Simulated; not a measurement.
# C₃H₁₀GeO₄: single points with varied inputs

Aim: run C₃H₁₀GeO₄ under a spread of inputs, and see what each costs and gives.

Method: the settings change from run to run; program: unnamed code, Gaussian basis.

## (1) The geometry

An earlier PBE0-D4 in a triple-zeta def2 set relaxation fixed the geometry.

SMILES `C[O][Ge]([OH])([O]C)[O]C`, 18 atoms, charge 0, spin multiplicity 1.

Atoms are counted from 1 here; the program's logs count them from 0.

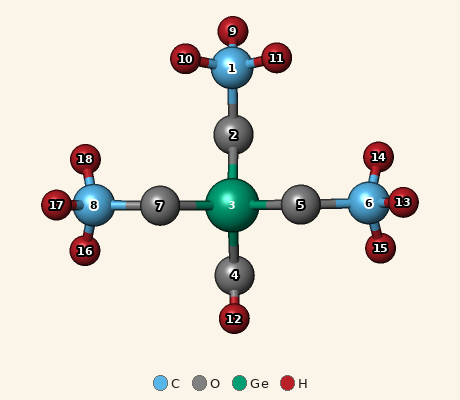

The structure; carbon blue, oxygen grey, germanium teal, hydrogen red; atoms are numbered from 1 in the order of the file.

As a file:

```
atom    x (Å)    y (Å)    z (Å)
  C1  -1.3853  -1.3737   1.0550
  O2  -1.1313  -0.8373  -0.2283
 Ge3   0.2083   0.2787  -0.4226
  O4   0.1376   0.6665  -2.1354
  O5   0.0712   1.6883   0.6117
  C6  -1.0825   2.5002   0.5117
  O7   1.7433  -0.4144   0.0665
  C8   2.1850  -1.6053  -0.5553
  H9  -2.2448  -2.0407   0.9681
 H10  -0.5346  -1.9506   1.4350
 H11  -1.6237  -0.5932   1.7864
 H12   0.8269   1.2842  -2.3922
 H13  -0.9779   3.3096   1.2363
 H14  -1.9976   1.9432   0.7424
 H15  -1.1896   2.9383  -0.4867
 H16   2.3266  -1.4759  -1.6340
 H17   3.1448  -1.8720  -0.1091
 H18   1.4861  -2.4345  -0.3976
```

## (2) SPW92/def2-SVPD

Set apart from the defaults: multiplicity 3.

Input file in.yaml:

```yaml
crystal:
  periodic: [false, false, false]
  atoms:
    - {symbol: C, position_ang: [-1.385330, -1.373663, 1.054985]}
    - {symbol: O, position_ang: [-1.131261, -0.837281, -0.228260]}
    - {symbol: Ge, position_ang: [0.208348, 0.278655, -0.422557]}
    - {symbol: O, position_ang: [0.137622, 0.666545, -2.135434]}
    - {symbol: O, position_ang: [0.071228, 1.688327, 0.611662]}
    - {symbol: C, position_ang: [-1.082502, 2.500154, 0.511658]}
    - {symbol: O, position_ang: [1.743269, -0.414432, 0.066505]}
    - {symbol: C, position_ang: [2.185030, -1.605349, -0.555339]}
    - {symbol: H, position_ang: [-2.244849, -2.040749, 0.968064]}
    - {symbol: H, position_ang: [-0.534648, -1.950607, 1.434967]}
    - {symbol: H, position_ang: [-1.623675, -0.593242, 1.786445]}
    - {symbol: H, position_ang: [0.826944, 1.284212, -2.392185]}
    - {symbol: H, position_ang: [-0.977931, 3.309646, 1.236328]}
    - {symbol: H, position_ang: [-1.997644, 1.943206, 0.742418]}
    - {symbol: H, position_ang: [-1.189632, 2.938328, -0.486727]}
    - {symbol: H, position_ang: [2.326577, -1.475916, -1.633980]}
    - {symbol: H, position_ang: [3.144770, -1.872005, -0.109054]}
    - {symbol: H, position_ang: [1.486083, -2.434530, -0.397596]}
basis:
  gaussian: {orbitals: def2-SVPD}
magnetization: {spin_polarized: true, initial_magnetization: 2}
hamiltonian: {xc: {name: SPW92}}
output: {forces: true}
```

Launch:

```sh
$ dft run in.yaml --threads 5 --pin off --events-out ev --progress --plain --max-ram 66560MiB --backend cpu
```

The program printed (excerpt; [...] marks lines left out):

```text
Functional definition: SPW92
  name "SPW92"
  cite "Dirac, Proc. Camb. Phil. Soc. 26, 376 (1930) doi:10.1017/S0305004100016108"
  cite "Slater, Phys. Rev. 81, 385 (1951) doi:10.1103/PhysRev.81.385"
  cite "Perdew & Wang, Phys. Rev. B 45, 13244 (1992) doi:10.1103/PhysRevB.45.13244"
[...]
2296 factors; their error is unknown
[...]
mean field -67787.02993847 eV, -2491.1274025397 hartree, gradient 3.1e-5 eV, S^2 2.001430; 8 other end points of the search recorded, 0 dependent functions left out
[...]
reference -67787.02999252 eV, -2491.1274045259 hartree; 47, 45 occupied and 223, 225 virtual orbitals, 2296 factors
Total energy: -67787.02999252 eV, -2491.1274045259 hartree
Atom 0 at    -1.385330    -1.373663     1.054985 Å, force    -0.375548    -0.046449    -1.000939 eV/Å
Atom 1 at    -1.131261    -0.837281    -0.228260 Å, force    -1.551497    -1.423920     0.732781 eV/Å
Atom 2 at     0.208348     0.278655    -0.422557 Å, force     0.022039     0.387538    -1.428096 eV/Å
Atom 3 at     0.137622     0.666545    -2.135434 Å, force    -1.240973    -0.773817    -0.835890 eV/Å
Atom 4 at     0.071228     1.688327     0.611662 Å, force    -0.618637     1.918019     1.313155 eV/Å
Atom 5 at    -1.082502     2.500154     0.511658 Å, force     0.961235     0.017212     0.536771 eV/Å
Atom 6 at     1.743269    -0.414432     0.066505 Å, force     1.956082    -1.315923     0.471612 eV/Å
Atom 7 at     2.185030    -1.605349    -0.555339 Å, force     0.389806     0.729987     0.724505 eV/Å
Atom 8 at    -2.244849    -2.040749     0.968064 Å, force    -0.434461    -0.338223    -0.031115 eV/Å
Atom 9 at    -0.534648    -1.950607     1.434967 Å, force     0.616781    -0.241565     0.235300 eV/Å
Atom 10 at    -1.623675    -0.593242     1.786445 Å, force    -0.019380     0.549193     0.440168 eV/Å
Atom 11 at     0.826944     1.284212    -2.392185 Å, force     1.084157     0.987498    -0.469034 eV/Å
Atom 12 at    -0.977931     3.309646     1.236328 Å, force     0.038212     0.395182     0.374753 eV/Å
Atom 13 at    -1.997644     1.943206     0.742418 Å, force    -0.542181    -0.473305     0.039658 eV/Å
Atom 14 at    -1.189632     2.938328    -0.486727 Å, force    -0.069932     0.077050    -0.700147 eV/Å
Atom 15 at     2.326577    -1.475916    -1.633980 Å, force    -0.114762     0.136034    -0.684561 eV/Å
Atom 16 at     3.144770    -1.872005    -0.109054 Å, force     0.470184    -0.148555     0.233688 eV/Å
Atom 17 at     1.486083    -2.434530    -0.397596 Å, force    -0.571126    -0.435955     0.047391 eV/Å
Dipole moment:    -0.132832    -0.218450     0.435689 e Å
```

Run time: 23 s. Hardware: 5 threads of AMD EPYC 7R13, shared host; peak memory 1.4 GiB.

Largest force 2.405 eV/Å, dipole 2.43 D, ⟨S²⟩ 2.001.

## (3) RPBE/cc-pVTZ-DK

Set apart from the defaults: D3(BJ) dispersion, relativity set to none, the search for lower states set to off.

Changes to in.yaml since step 2:

```diff
@@ -22,5 +22,5 @@
 basis:
-  gaussian: {orbitals: def2-SVPD}
-magnetization: {spin_polarized: true, initial_magnetization: 2}
-hamiltonian: {xc: {name: SPW92}}
+  gaussian: {orbitals: cc-pVTZ-DK}
+hamiltonian: {xc: {name: RPBE}, dispersion: d3bj, pseudopotentials: {relativity: none}}
+scf: {lower_state_search: off}
 output: {forces: true}
```

Launch:

```sh
$ dft run in.yaml --threads 5 --pin off --events-out ev --progress --plain --max-ram 66560MiB --backend cuda --devices 0, --max-vram 37GiB
```

The program printed (excerpt; [...] marks lines left out):

```text
Functional definition: RPBE
  name "RPBE"
  cite "Hammer, Hansen & Nørskov, Phys. Rev. B 59, 7413 (1999) doi:10.1103/PhysRevB.59.7413"
  cite "Perdew, Burke & Ernzerhof, Phys. Rev. Lett. 77, 3865 (1996) doi:10.1103/PhysRevLett.77.3865"
[...]
2136 factors; their error is unknown
[...]
mean field -67633.03197960 eV, -2485.4680819348 hartree, gradient 4.0e-6 eV, S^2 0.000000; 0 other end points of the search recorded, 0 dependent functions left out
[...]
reference -67633.03203656 eV, -2485.4680840278 hartree; 46, 46 occupied and 347, 347 virtual orbitals, 2136 factors
WARN: the results are in doubt because the basis set is contracted for relativity, which is off
Total energy: -67634.90980280 eV, -2485.5370906643 hartree
Atom 0 at    -1.385330    -1.373663     1.054985 Å, force    -0.005092    -0.020345     0.055742 eV/Å
Atom 1 at    -1.131261    -0.837281    -0.228260 Å, force     0.946293     0.923570    -0.659272 eV/Å
[...]
Atom 10 at    -1.623675    -0.593242     1.786445 Å, force    -0.027930     0.195516     0.156292 eV/Å
Atom 11 at     0.826944     1.284212    -2.392185 Å, force     0.244420     0.258292    -0.244377 eV/Å
Atom 12 at    -0.977931     3.309646     1.236328 Å, force    -0.012120     0.207796     0.164520 eV/Å
Atom 13 at    -1.997644     1.943206     0.742418 Å, force    -0.191567    -0.155680     0.035705 eV/Å
Atom 14 at    -1.189632     2.938328    -0.486727 Å, force    -0.018204     0.084354    -0.243752 eV/Å
Atom 15 at     2.326577    -1.475916    -1.633980 Å, force     0.015260     0.043037    -0.254138 eV/Å
Atom 16 at     3.144770    -1.872005    -0.109054 Å, force     0.231030    -0.098439     0.085079 eV/Å
Atom 17 at     1.486083    -2.434530    -0.397596 Å, force    -0.185989    -0.162552     0.033742 eV/Å
Dipole moment:     0.030320     0.017754     0.026407 e Å
In doubt: the basis set is contracted for relativity, which is off
Checks for a lower state left out: stability, starts, cluster_reference, orbital_swaps, neighbouring_geometries, increment
```

It took 6 s on 1 × H100 (card shared with other runs) with 5 threads of AMD EPYC 7R13, shared host; peak host memory 0.92 GiB.

Largest force 1.489 eV/Å, dipole 0.21 D. The log holds a warning on this run.

## (4) LC-wPBE/def2-mTZVP

Options: unrestricted orbitals.

Changes to in.yaml since step 3:

```diff
@@ -22,5 +22,5 @@
 basis:
-  gaussian: {orbitals: cc-pVTZ-DK}
-hamiltonian: {xc: {name: RPBE}, dispersion: d3bj, pseudopotentials: {relativity: none}}
-scf: {lower_state_search: off}
+  gaussian: {orbitals: def2-mTZVP}
+magnetization: {spin_polarized: true, initial_magnetization: 0}
+hamiltonian: {xc: {name: LC-wPBE}}
 output: {forces: true}
```

Launch:

```sh
$ dft run in.yaml --threads 5 --pin off --events-out ev --progress --plain --max-ram 66560MiB --backend cpu
```

The program printed (excerpt; [...] marks lines left out):

```text
Functional definition: LC-wPBE
  name "LC-wPBE"
  cite "Vydrov & Scuseria, J. Chem. Phys. 125, 234109 (2006) doi:10.1063/1.2409292"
  cite "Heyd & Scuseria, J. Chem. Phys. 120, 7274 (2004) doi:10.1063/1.1668634"
  cite "Ernzerhof & Perdew, J. Chem. Phys. 109, 3313 (1998) doi:10.1063/1.476928"
  cite "Perdew, Burke & Ernzerhof, Phys. Rev. Lett. 77, 3865 (1996) doi:10.1103/PhysRevLett.77.3865"
  parent pbe
[...]
1943 factors; their error is unknown
754 factors; integrals over basis functions are off by at most 1.3e-5 eV
[...]
mean field -67972.13543896 eV, -2497.9299042137 hartree, gradient 2.1e-5 eV, S^2 0.000000; 0 other end points of the search recorded, 0 dependent functions left out
[...]
reference -67972.13543897 eV, -2497.9299042140 hartree; 46, 46 occupied and 173, 173 virtual orbitals, 1943 factors
Total energy: -67972.13543897 eV, -2497.9299042140 hartree
[...]
Atom 8 at    -2.244849    -2.040749     0.968064 Å, force     0.050582     0.035977     0.018105 eV/Å
Atom 9 at    -0.534648    -1.950607     1.434967 Å, force    -0.047785     0.035638    -0.036126 eV/Å
Atom 10 at    -1.623675    -0.593242     1.786445 Å, force     0.013057    -0.039941    -0.055626 eV/Å
Atom 11 at     0.826944     1.284212    -2.392185 Å, force     0.101810     0.109526    -0.109190 eV/Å
Atom 12 at    -0.977931     3.309646     1.236328 Å, force    -0.017011    -0.043651    -0.047334 eV/Å
Atom 13 at    -1.997644     1.943206     0.742418 Å, force     0.064963     0.025209    -0.008155 eV/Å
Atom 14 at    -1.189632     2.938328    -0.486727 Å, force     0.018751    -0.028740     0.059659 eV/Å
Atom 15 at     2.326577    -1.475916    -1.633980 Å, force    -0.007782     0.004254     0.068611 eV/Å
Atom 16 at     3.144770    -1.872005    -0.109054 Å, force    -0.056806     0.006312    -0.034672 eV/Å
Atom 17 at     1.486083    -2.434530    -0.397596 Å, force     0.038234     0.059046     0.000777 eV/Å
Dipole moment:     0.016942     0.000732     0.051143 e Å
```

It took 6.5 s on 5 threads of AMD EPYC 7R13, shared host; peak memory 0.92 GiB.

Largest force 0.217 eV/Å, dipole 0.26 D, ⟨S²⟩ 0.000.

## (5) wB97/aug-pcseg-2

This run has charge +1, multiplicity 2, the search for lower states set to full.

Changes to in.yaml since step 4:

```diff
@@ -22,5 +22,6 @@
 basis:
-  gaussian: {orbitals: def2-mTZVP}
-magnetization: {spin_polarized: true, initial_magnetization: 0}
-hamiltonian: {xc: {name: LC-wPBE}}
-output: {forces: true}
+  gaussian: {orbitals: aug-pcseg-2}
+total_charge: 1
+magnetization: {spin_polarized: true, initial_magnetization: 1}
+hamiltonian: {xc: {name: wB97}}
+scf: {lower_state_search: full}
```

Launch:

```sh
$ dft run in.yaml --threads 5 --pin off --events-out ev --progress --plain --max-ram 66560MiB --backend cuda --devices 0, --max-vram 37GiB
```

The program printed (excerpt; [...] marks lines left out):

```text
Functional definition: wB97
  name "wB97"
  cite "Chai & Head-Gordon, J. Chem. Phys. 128, 084106 (2008) doi:10.1063/1.2834918"
  cite "Becke, J. Chem. Phys. 107, 8554 (1997) doi:10.1063/1.475007"
[...]
  # The coefficients of nought are those of the uniform gas.
[...]
      + integral(e_c_pw_opposite_spin*poly(b97_u_opposite, 1, cos1, cos2, cos3, cos4))
2439 factors; their error is unknown
1381 factors; integrals over basis functions are off by at most 2.6e-5 eV
[...]
mean field -67980.11219182 eV, -2498.2230444744 hartree, gradient 4.0e-6 eV, S^2 0.756237; 15 other end points of the search recorded, 0 dependent functions left out
reference -67980.11217256 eV, -2498.2230437667 hartree; 46, 45 occupied and 565, 566 virtual orbitals, 2439 factors
Total energy: -67980.11217256 eV, -2498.2230437667 hartree
```

Wall time 2.7 min (1 × H100 (card shared with other runs) with 5 threads of AMD EPYC 7R13, shared host); peak host memory 1.7 GiB.

⟨S²⟩ 0.756.

## (6) r2SCAN50/def2-SVPD

Changes to in.yaml since step 5:

```diff
@@ -22,6 +22,3 @@
 basis:
-  gaussian: {orbitals: aug-pcseg-2}
-total_charge: 1
-magnetization: {spin_polarized: true, initial_magnetization: 1}
-hamiltonian: {xc: {name: wB97}}
-scf: {lower_state_search: full}
+  gaussian: {orbitals: def2-SVPD}
+hamiltonian: {xc: {name: r2SCAN50}}
```

Launch:

```sh
$ dft run in.yaml --threads 5 --pin off --events-out ev --progress --plain --max-ram 66560MiB --backend cpu
```

The program printed (excerpt; [...] marks lines left out):

```text
Functional definition: r2SCAN50
  name "r2SCAN50"
  cite "Bursch, Neugebauer, Ehlert & Grimme, J. Chem. Phys. 156, 134105 (2022) doi:10.1063/5.0086040"
  cite "Furness, Kaplan, Ning, Perdew & Sun, J. Phys. Chem. Lett. 11, 8208 (2020) doi:10.1021/acs.jpclett.0c02405"
  cite "Furness, Kaplan, Ning, Perdew & Sun, J. Phys. Chem. Lett. 11, 9248 (2020) doi:10.1021/acs.jpclett.0c03077"
  parent r2scan
[...]
2509 factors; their error is unknown
[...]
mean field -67957.06068885 eV, -2497.3759173652 hartree, gradient 2.8e-5 eV, S^2 0.000000; 0 other end points of the search recorded, 0 dependent functions left out
reference -67957.06069954 eV, -2497.3759177581 hartree; 46, 46 occupied and 224, 224 virtual orbitals, 2509 factors
Total energy: -67957.06069954 eV, -2497.3759177581 hartree
```

Run time: 8 s. Hardware: 5 threads of AMD EPYC 7R13, shared host; peak memory 1.1 GiB.

(Continued in part 2 of 2.)
